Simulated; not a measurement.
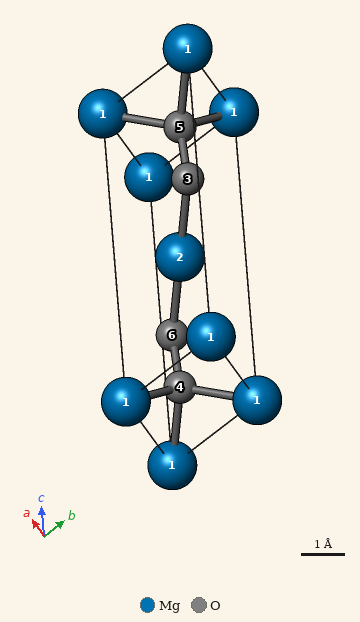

Figure 1. The structure (ball-and-stick view of the cell of the calculation, seen at an oblique angle; atoms are numbered from 1 in the order of the input). Near neighbours in the crystal (not all of them lie inside the picture): Mg has 6 O at 2.08 Å; O has 3 Mg at 2.08 Å and 1 O at 1.47 Å.

**Single-point calculation, with input and output: MgO2**

The run: single-point calculation of MgO2 (6 atoms in the cell). Method and program: DFT r2SCAN, scalar-relativistic, plane waves, PAW, no spin polarisation.

The structure derives from a Materials Project entry. It belongs to a series of runs on one base structure; here: the relaxed cell repeated 2 times. Figures and captions count atoms from 1; the log counts them from 0 in places.

Log:
```
Warning: crystal.symmetry: narrowed to the stabiliser of the k-point mesh — unitary ops 24 → 8; excluded 16 operations that carry a point of the 12×12×8 mesh (shift [0, 0, 0]) off the mesh (the run samples exactly the mesh kpoints.mp_grid names, as under crystal.symmetry.detect: false, and its converged state has the mesh's symmetry, not the crystal's; ε∞, the Born charges and the force constants of a linear response (`dielectric:` by the response, `phonons.method: dfpt`) are averaged over those of the crystal's operations that the state keeps within a tolerance, where `mesh_tensors`, `unaveraged_element` or `gamma_mean_max_change_ev_ang2` stands beside them; a row that `dielectric.field_direction` solves alone is averaged likewise, with nothing beside; a Γ-centred mesh of equal divisions is mapped onto itself by every operation and keeps the whole group, as does a half-shifted one under kpoints.further_shifts: images)
Engine: dft, x86_64-unknown-linux-gnu
Pseudopotentials: kind: paw
Pseudopotential: Mg, paw, valence charge 10, recommended cutoff 500 eV (meta_gga), Mg.paw
Pseudopotential: O, paw, valence charge 6, recommended cutoff 500 eV (meta_gga), O.paw
Functional definition: r2SCAN
  parameter k0 = 0.174
  parameter k1 = 0.065
  parameter a1 = 4.9479
  exchange = r2scan_x(k0 = k0, k1 = k1, a1 = a1)
  correlation = r2scan_c
Crystal: 6 atoms, lattice volume = 59.761 Å³
Basis set: ecut = 500 eV, 1513 PW (Γ), exchange–correlation on 96×96×216 points (64 copies of the dense FFT grid, shifted against one another)
Bands: 28, of which v1, the nominal top of the filled ones, is band 22 counted from 1 (21 counted from 0)
Symmetry: 8 space group operations
k-points: 320 of 1152
Non-local potential: Mg, projectors of the file, l = 0: 3, l = 1: 2, l = 2: 1
Non-local potential: O, projectors of the file, l = 0: 2, l = 1: 2, l = 2: 1
PAW form: soft (Blöchl's): semilocal exchange-correlation on the pseudo side does not see the compensation charge
PAW frozen core: Mg, regenerated for the run's functional (the file was generated under x = pbe(κ = 0.804, μ = 0.2195149727645171), c = pbe(β = 0.06672455060314922))
PAW frozen core: O, regenerated for the run's functional (the file was generated under x = pbe(κ = 0.804, μ = 0.2195149727645171), c = pbe(β = 0.06672455060314922))
PAW one-centre angular grid: Mg, 302 points (default); XC on 224 Gauss nodes
PAW one-centre angular grid: O, 302 points (default); XC on 160 Gauss nodes
Initial density: superposition of atomic densities (neutral atoms: chi_scale 0, normalization atom), corrected by the library's trained network
Initial wavefunctions: pseudopotential atomic-orbital guess
Functional: x = r2scan, c = r2scan; τ floored in thin density (d = 2e-4 eV/Å³)
SCF iter   1: F=—  HF=-6127.296684 eV  |F-HF|=—  |Δ(HF+E_count)|=         —  Δρ=1.08e-2  dr2=2.21e-2  dr2_τ=2.83e-1  ethr=1.77e-3  ⟨swp⟩=6.0  Hψ=40339  notcnv=0  defer=2
preconditioner: auto → none  [insulator: Δε(μ)=3.125 eV  Ē_g=16.681 eV  σ=0.050 eV  W_gap=1.00  n_scr=16 (ndim 8)  ℏωp=25.4 eV  f_vac=0.034  D(μ)=0.00/eV (n_scr^D=0)  ε∞_Penn≈3.3]
SCF iter   2: F=—  HF=-6127.452568 eV  |F-HF|=—  |Δ(HF+E_count)|=   1.56e-1  Δρ=5.10e-3  dr2=5.23e-3  dr2_τ=4.61e-4  ethr=5.02e-5  ⟨swp⟩=2.2  Hψ=19919  notcnv=0  defer=632
SCF iter   3: F=—  HF=-6127.453484 eV  |F-HF|=—  |Δ(HF+E_count)|=   9.16e-4  Δρ=1.38e-3  dr2=6.38e-4  dr2_τ=7.77e-5  ethr=1.19e-5  ⟨swp⟩=2.0  Hψ=13409  notcnv=0  defer=632
SCF iter   4: F=—  HF=-6127.453310 eV  |F-HF|=—  |Δ(HF+E_count)|=   1.74e-4  Δρ=3.09e-4  dr2=2.68e-5  dr2_τ=9.34e-6  ethr=1.45e-6  ⟨swp⟩=2.0  Hψ=12225  notcnv=0  defer=632
SCF iter   5: F=—  HF=-6127.453310 eV  |F-HF|=—  |Δ(HF+E_count)|=   3.50e-7  Δρ=5.72e-5  dr2=4.99e-7  dr2_τ=1.18e-7  ethr=6.09e-8  ⟨swp⟩=2.0  Hψ=12775  notcnv=0  defer=632
SCF iter   6: F=-6127.453311 eV  HF=-6127.453311 eV  |F-HF|=4.66e-9  |Δ(HF+E_count)|=   8.35e-7  Δρ=1.09e-5  dr2=2.96e-8  dr2_τ=4.77e-9  ethr=2.27e-10  ⟨swp⟩=12.9  Hψ=66266  notcnv=0
SCF 1 converged in 6 iterations: F = -6127.453311 eV  dr2 = 2.96e-8
  greatest PAW one-centre occupation: 1.000 electrons in one spin orbital (limit 2), on the Mg atom at site 1 (counted from 0), in its partial waves of l = 0
```

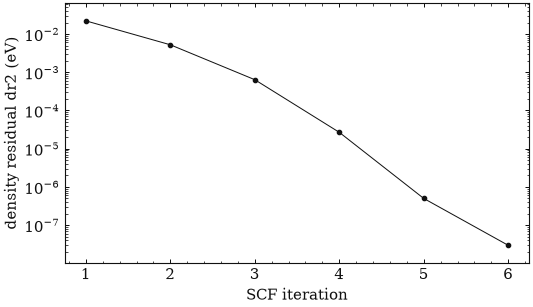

Figure 2. Convergence of the self-consistent field: density residual dr2 against the SCF iteration. The residual falls at every step.

```
SCF converged after 6 iterations
Free energy (F): -6127.453311 eV
Harris-Foulkes:  -6127.453311 eV  (|F-HF|=4.66e-9)
Internal energy: -6127.453311 eV  (E = F + TS)
E sigma→0 (E₀):  -6127.453311 eV
Fermi energy:    8.054938 eV
--- Per-component energies (eV) ---
  E_band       = -739.629083
  E_kinetic    = 858.472555
  E_local      = -4232.117561  (includes V_loc(G=0)·N_el)
  E_nonlocal   = 382.082284
  E_hartree    = 1477.142120
  E_xc         = -348.776279
  E_vxc        = -503.915452  (∫ρ·V_xc dr)
  E_paw        = -1230.838370  (= ΣΔE_a)
  E_vpaw       = -231.533249  (= ΣTr[D̂ρ^β])
  E_aug_tail   = 0.004024  (compensation charges beyond the density's cutoff)
  E_vtau       = 33.100416  (kinetic-family band-sum trace: ∫τ·v_τ [+ j·A + Jᵃ·Aᵃ] dr)
  E_ewald      = -3033.241903
  E_core_change = -0.180180  (= ΣΔE_core)
  E_smearing   = -0.000000  (= −TS)
  E_closure    = 0.000000  (closes the sum)
  Σ components = -6127.453311   (vs F -6127.453311, Δ=0.00e0)
--- Forces (eV/Å), atoms counted from 1 ---
  atom   1  Mg     0.00000000     0.00000000    -0.00000000
  atom   2  Mg     0.00000000     0.00000000     0.00000000
  atom   3  O      0.00000785    -0.00000453    -0.00149046
  atom   4  O      0.00000785    -0.00000453    -0.00149046
  atom   5  O     -0.00000785     0.00000453     0.00149046
  atom   6  O     -0.00000785     0.00000453     0.00149046
  max |Σ_I F_I| component: 8.67e-19 eV/Å
--- Stress (GPa, compression-positive) ---
       -0.003824       0.000007       0.000067
        0.000007      -0.003815      -0.000039
        0.000066      -0.000038       0.004763
  P = ⅓ Tr σ = -0.0010 GPa (-0.010 kbar)
--- Band table (eV; the first three rows and the last of 320) ---
  k-point 0: bands = ["-69.5601", "-69.5600", "-34.6893", "-34.6844", "-34.6552", "-34.6552", "-34.6552", "-34.6552", "-16.1678", "-15.6299", "-10.7009", "-8.9990", "-1.3949", "1.4625", "2.3329", "2.3329", "2.8864", "2.8864", "5.6094", "5.6094", "6.4745", "6.4745", "9.6348", "11.9915", "12.2783", "12.3303", "17.3326", "19.9432"]
  k-point 1: bands = ["-69.5601", "-69.5600", "-34.6891", "-34.6846", "-34.6552", "-34.6552", "-34.6552", "-34.6552", "-16.1504", "-15.6544", "-10.6406", "-9.0727", "-1.2874", "1.3423", "2.3500", "2.3500", "2.8596", "2.8596", "5.6479", "5.6479", "6.4453", "6.4453", "9.7080", "11.6938", "12.3631", "12.6082", "17.3029", "19.4242"]
  k-point 2: bands = ["-69.5601", "-69.5600", "-34.6886", "-34.6851", "-34.6552", "-34.6552", "-34.6552", "-34.6552", "-16.0998", "-15.7220", "-10.4682", "-9.2764", "-0.9846", "1.0100", "2.4000", "2.4000", "2.7868", "2.7868", "5.7537", "5.7538", "6.3608", "6.3608", "9.9061", "11.2830", "12.5936", "12.9375", "17.2400", "18.5699"]
  k-point 319: bands = ["-69.5575", "-69.5575", "-34.6959", "-34.6959", "-34.6787", "-34.6787", "-34.6638", "-34.6638", "-15.5625", "-15.5625", "-9.5200", "-9.5200", "-0.5399", "-0.5399", "1.1821", "1.1821", "2.1304", "2.1304", "4.3792", "4.3792", "5.7743", "5.7743", "11.3756", "11.3756", "15.9340", "15.9340", "18.2450", "18.2450"]
```

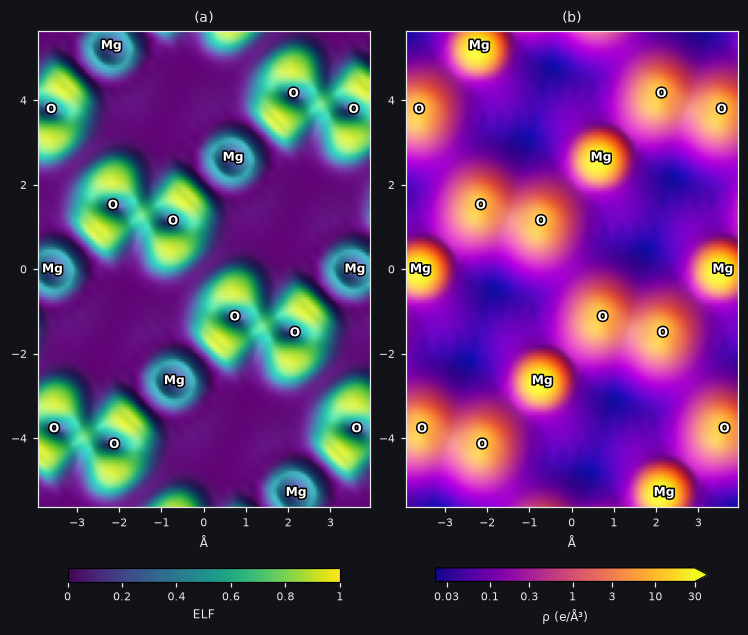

Figure 3. (a) electron localisation function; (b) valence pseudo-density on the (11̄0) plane of the calculation cell. Atoms in the plane: Mg and O. O–O (1.47 Å): ρ is about 1.8 e/Å³ halfway; the ELF peaks at about 0.75 between the atoms, which marks a covalent bond. Mg–O (2.08 Å): ρ at the midpoint is about 0.36 e/Å³; the ELF is about 0.40 at the midpoint. Away from the nuclei the density in this plane falls to 0.02 e/Å³ at its lowest. The fields are those of the smooth PAW valence density.

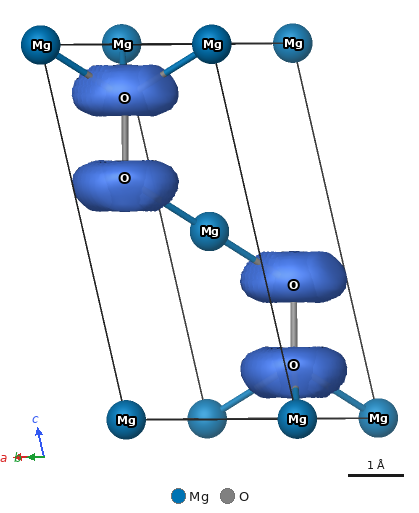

Figure 4. Isosurface of the ELF at 0.75 (blue), seen at an oblique angle. Only the valence region is drawn (cores and ρ < 0.01 e/Å³ removed). Sticks mark near contacts. The outline is the calculation cell. Values along the shortest contacts: Mg–O (2.08 Å): the ELF is about 0.40 at the midpoint.

This output came from the following input.

Input:
```yaml
crystal:
  lattice:
    - [1.5784800837, -2.7340077037, 0.0]
    - [3.1569601674, 0.0, 0.0]
    - [1.5784800837, -0.9113359012, 6.9238941287]
  atoms:
    - { symbol: Mg, position: [1.0, 1.0, 0.0] }
    - { symbol: Mg, position: [0.5, 0.5, 0.5] }
    - { symbol: O, position: [0.7854397638, 0.7854397638, 0.6436807087] }
    - { symbol: O, position: [0.2854397638, 0.2854397638, 0.1436807087] }
    - { symbol: O, position: [0.7145602362, 0.7145602362, 0.8563192913] }
    - { symbol: O, position: [0.2145602362, 0.2145602362, 0.3563192913] }
basis:
  ecutwfc: 500
kpoints:
  mp_grid: { grid: [12, 12, 8] }
hamiltonian:
  xc: r2scan
scf:
  occupations: { method: gaussian, width: 0.05 }
output:
  forces: true
  stress: true
  eigenvalues: true
  write_density: true
  write_potential: true
  elf: true
  volumetric_format: npy
```

Run as:
```bash
dft run input.yaml --threads 1 --pin off --max-ram 2560MiB --backend cpu --events-out ev --progress --plain --runs-dir out
```

Summary:

- outcome: converged
- space group (tolerance 0.01 Å): R-3m (166)
- electrons treated: 44
- free energy: −6127.4533 eV
- Fermi energy: 8.055 eV
- gap on the k-point mesh: 3.16 eV
- pressure: 0.00 GPa
- largest force (length of the vector): 0.001 eV/Å
- hardware: 1 thread of Intel Xeon @ 2.50GHz (Skylake/Cascade Lake), 189 GiB of memory available, shared host
- wall time: 2.4 min
- peak memory: 0.81 GiB

The program warns: the k-point mesh lowers the symmetry that the run can use.
